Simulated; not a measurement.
Single-point calculation, with input and output: Li₃Au

Li₃Au (Fm-3m, 4 atoms in the cell), computed with DFT PBEsol, scalar-relativistic, plane waves, PAW, no spin polarisation.

The structure derives from an entry of the Crystallography Open Database. Figures and captions count atoms from 1; the log counts them from 0 in places.

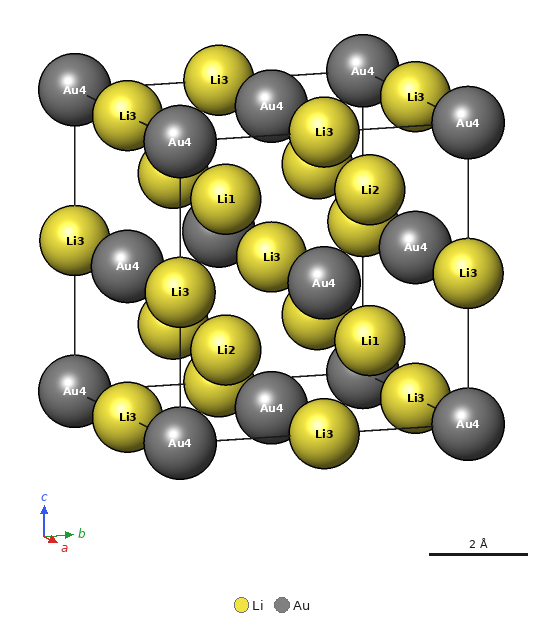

*The input geometry (spheres-only view of the cell 4 times as large as that of the calculation, set on its symmetry axes, seen slightly off an axis; atoms are numbered from 1 in the order of the input).*

Input:
```yaml
crystal:
  lattice:
    - [0.0, 3.1509999345, 3.1509999345]
    - [3.1509999345, 0.0, 3.1509999345]
    - [3.1509999345, 3.1509999345, 0.0]
  atoms:
    - { symbol: Li, position: [0.25, 0.25, 0.25] }
    - { symbol: Li, position: [0.75, 0.75, 0.75] }
    - { symbol: Li, position: [0.5, 0.5, 0.5] }
    - { symbol: Au, position: [0.0, 0.0, 0.0] }
basis:
  ecutwfc: 420
kpoints:
  mp_grid: { grid: [6, 6, 6] }
hamiltonian:
  xc: pbesol
scf:
  occupations: { method: gaussian, width: 0.1 }
output:
  forces: true
  stress: true
  eigenvalues: true
```

Launched with:
```bash
dft run input.yaml --threads 2 --pin off --max-ram 5632MiB --backend cpu --events-out ev --progress --plain --runs-dir out
```

What the program printed:
```
Engine: dft, aarch64-unknown-linux-gnu
Pseudopotentials: kind: paw
Pseudopotential: Li, paw, valence charge 3, recommended cutoff 420 eV (normal), Li.paw
Pseudopotential: Au, paw, valence charge 19, recommended cutoff 420 eV (normal), Au.paw
Functional definition: PBEsol
  exchange = pbesol_x
  correlation = pbesol_c
Crystal: 4 atoms, lattice volume = 62.571 Å³
Basis set: ecut = 420 eV, 1243 PW (Γ), exchange–correlation on 60×60×60 points (8 copies of the dense FFT grid, shifted against one another)
Bands: 18, of which v1, the nominal top of the filled ones, is band 14 counted from 1 (13 counted from 0)
Symmetry: 48 space group operations
Space group: Fm-3m (ITA 225), of the structure as read, at distance tolerance 4.0e-5 Å
k-points: 16 of 216
Non-local potential: Li, projectors of the file, l = 0: 3, l = 1: 2, l = 2: 1
Non-local potential: Au, projectors of the file, l = 0: 3, l = 1: 2, l = 2: 2, l = 3: 1
PAW form: soft (Blöchl's): semilocal exchange-correlation on the pseudo side does not see the compensation charge
PAW frozen core: Au, regenerated for the run's functional, and the local potential with it (the file was generated under x = pbe(κ = 0.804, μ = 0.2195149727645171), c = pbe(β = 0.06672455060314922))
PAW one-centre angular grid: Li, 110 points (default); XC on 64 Gauss nodes
PAW one-centre angular grid: Au, 590 points (default); XC on 64 Gauss nodes
Initial density: superposition of atomic densities (neutral atoms: chi_scale 0, normalization atom), corrected by the library's trained network
Initial wavefunctions: pseudopotential atomic-orbital guess
Functional: x = pbesol(κ = 0.804, μ = 0.12345679012345678), c = pbesol(β = 0.046)
SCF iter   1: F=—  HF=-13617.524924 eV  |F-HF|=—  |Δ(HF+E_count)|=         —  Δρ=3.32e-3  dr2=5.52e-3  ethr=1.77e-3  ⟨swp⟩=3.6  Hψ=1166  notcnv=0
preconditioner: auto → Kerker (q_TF=auto, 2.386 Å⁻¹)  [metal: Δε(μ)=0.046 eV  Ē_g=7.296 eV  σ=0.100 eV  W_gap=0.25  n_scr=14 (ndim 8)  ℏωp=17.6 eV  f_vac=0.000  D(μ)=3.75/eV (n_scr^D=26)]
SCF iter   2: F=—  HF=-13617.522353 eV  |F-HF|=—  |Δ(HF+E_count)|=   2.57e-3  Δρ=1.28e-3  dr2=4.95e-4  ethr=1.97e-5  ⟨swp⟩=2.8  Hψ=575  notcnv=0
SCF iter   3: F=—  HF=-13617.521868 eV  |F-HF|=—  |Δ(HF+E_count)|=   4.85e-4  Δρ=3.77e-4  dr2=8.87e-5  ethr=1.77e-6  ⟨swp⟩=2.1  Hψ=411  notcnv=0
SCF iter   4: F=—  HF=-13617.521816 eV  |F-HF|=—  |Δ(HF+E_count)|=   5.15e-5  Δρ=1.37e-4  dr2=2.46e-5  ethr=3.17e-7  ⟨swp⟩=2.0  Hψ=445  notcnv=0
SCF iter   5: F=—  HF=-13617.521808 eV  |F-HF|=—  |Δ(HF+E_count)|=   8.16e-6  Δρ=3.71e-5  dr2=1.23e-6  ethr=8.77e-8  ⟨swp⟩=1.9  Hψ=312  notcnv=0
SCF iter   6: F=-13617.521808 eV  HF=-13617.521808 eV  |F-HF|=9.07e-9  |Δ(HF+E_count)|=   3.57e-7  Δρ=7.07e-6  dr2=3.45e-8  ethr=3.57e-10  ⟨swp⟩=3.8  Hψ=1204  notcnv=0
SCF 1 converged in 6 iterations: F = -13617.521808 eV  dr2 = 3.45e-8
  greatest PAW one-centre occupation: 1.001 electrons in one spin orbital (limit 2), on the Au atom at site 3 (counted from 0), in its partial waves of l = 0
SCF converged after 6 iterations
Free energy (F): -13617.521808 eV
Harris-Foulkes:  -13617.521808 eV  (|F-HF|=9.07e-9)
Internal energy: -13617.503107 eV  (E = F + TS)
E sigma→0 (E₀):  -13617.512457 eV
Entropy (-TS):   -0.018701 eV (-4.675 meV/atom)
Fermi energy:    7.029698 eV
--- Per-component energies (eV) ---
  E_band       = -684.316953
  E_kinetic    = 671.013780
  E_local      = -3270.747688  (includes V_loc(G=0)·N_el)
  E_nonlocal   = -24.140129
  E_hartree    = 1326.804527
  E_xc         = -258.305057
  E_vxc        = -315.713338  (∫ρ·V_xc dr)
  E_paw        = -9623.865142  (= ΣΔE_a)
  E_vpaw       = -398.345949  (= ΣTr[D̂ρ^β])
  E_aug_tail   = 0.001334  (compensation charges beyond the density's cutoff)
  E_ewald      = -2438.574211
  E_core_change = 0.309479  (= ΣΔE_core)
  E_smearing   = -0.018701  (= −TS)
  E_closure    = 0.000000  (closes the sum)
  Σ components = -13617.521808   (vs F -13617.521808, Δ=0.00e0)
--- Forces (eV/Å), atoms counted from 1 ---
  atom   1  Li     0.00000000     0.00000000    -0.00000000
  atom   2  Li    -0.00000000    -0.00000000    -0.00000000
  atom   3  Li     0.00000000    -0.00000000     0.00000000
  atom   4  Au    -0.00000000     0.00000000     0.00000000
  max |Σ_I F_I| component: 4.63e-18 eV/Å
--- Stress (GPa, compression-positive) ---
       -1.349758      -0.000000      -0.000000
        0.000000      -1.349758      -0.000000
        0.000000       0.000000      -1.349758
  P = ⅓ Tr σ = -1.3498 GPa (-13.498 kbar)
--- Band table (eV; the first three rows and the last of 16) ---
  k-point 0: bands = ["-98.7408", "-50.1073", "-50.1073", "-50.1073", "-38.8314", "-38.2511", "-38.2374", "0.9752", "2.4864", "2.4864", "2.4864", "2.8569", "2.8569", "10.9288", "10.9288", "10.9288", "12.7659", "12.7659"]
  k-point 1: bands = ["-98.7408", "-50.1074", "-50.1073", "-50.1073", "-38.8311", "-38.2503", "-38.2384", "1.2165", "2.5136", "2.5328", "2.5328", "2.8379", "2.8379", "8.7854", "10.5748", "10.5748", "12.7476", "12.7476"]
  k-point 2: bands = ["-98.7408", "-50.1076", "-50.1073", "-50.1073", "-38.8304", "-38.2480", "-38.2411", "1.7630", "2.5490", "2.5490", "2.7526", "2.8907", "2.8907", "6.2833", "10.1270", "10.1270", "11.7989", "11.7989"]
  k-point 15: bands = ["-98.7408", "-50.1077", "-50.1075", "-50.1074", "-38.8296", "-38.2459", "-38.2436", "2.3207", "2.5795", "2.8030", "2.8260", "2.9575", "3.6306", "5.9613", "6.6623", "6.9849", "11.8931", "13.7882"]
```

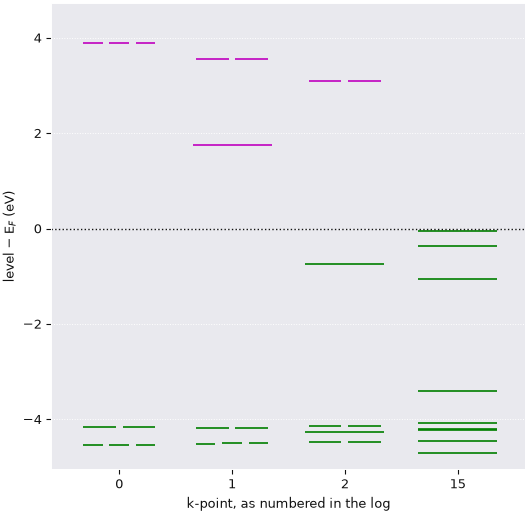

*Kohn–Sham levels near the Fermi level (dotted) at the few k-points that the log prints; levels within 0.02 eV of each other stand side by side.*

The system is metallic on the full mesh.

Key numbers:

- outcome: converged
- space group (tolerance 0.01 Å): Fm-3m (225)
- electrons treated: 28
- free energy: −13617.5218 eV
- Fermi energy: 7.030 eV
- gap on the k-point mesh: none (metallic)
- pressure: −1.35 GPa
- largest force (length of the vector): under 0.001 eV/Å
- hardware: 2 threads of Arm Neoverse V2, 24 GiB of memory available, shared host
- wall time: 1.8 s (CPU time 2.7 s)
- peak memory: 0.29 GiB

Notes:

Spin–orbit coupling is left out, which matters for Au.
